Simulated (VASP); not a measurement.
# Match the bands to the compounds

AgCl and AgBr in one structure type (Fm3̄m), both calculated in VASP with the PBE functional. They differ in one element alone, Cl and Br, which stand in one column of the periodic table. Each panel has its zero at its own valence-band top.

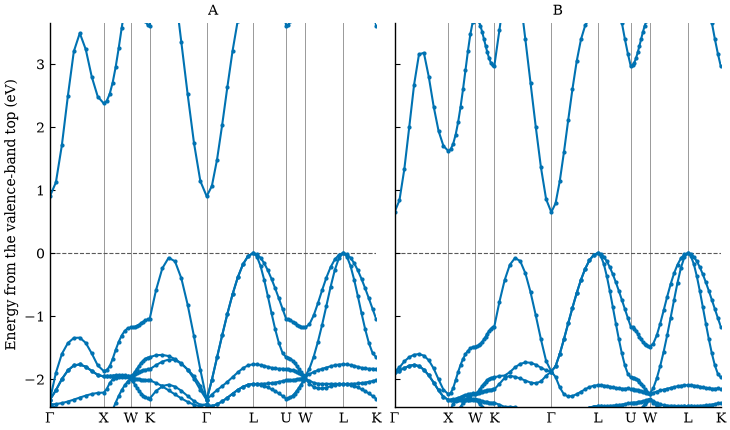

**Which panel shows which compound? The gap falls down the column in these runs.**

A is AgCl and B is AgBr.

| compound | a (Å) | gap on the path (eV) | kind | valence top | conduction bottom |
| --- | --- | --- | --- | --- | --- |
| AgCl | 5.55 | 0.90 | indirect | L | Γ |
| AgBr | 5.77 | 0.65 | indirect | L | Γ |

Both gaps are indirect on this path. Spin–orbit coupling is left out, which matters most for the heaviest of them.

Measured cost of the runs behind these results (VASP, SCF and bands, PBE, 2 atoms, k-mesh 6×6×6), on shared hosts:

| formula | cutoff | hardware | wall time |
| --- | --- | --- | --- |
| AgCl | 350 eV | 4 MPI ranks of Intel Xeon Platinum 8375C at 2.90GHz (Ice Lake) | 7 s |
| AgBr | 300 eV | 8 MPI ranks of Intel Xeon 6975P-C (Granite Rapids) | 4 s |
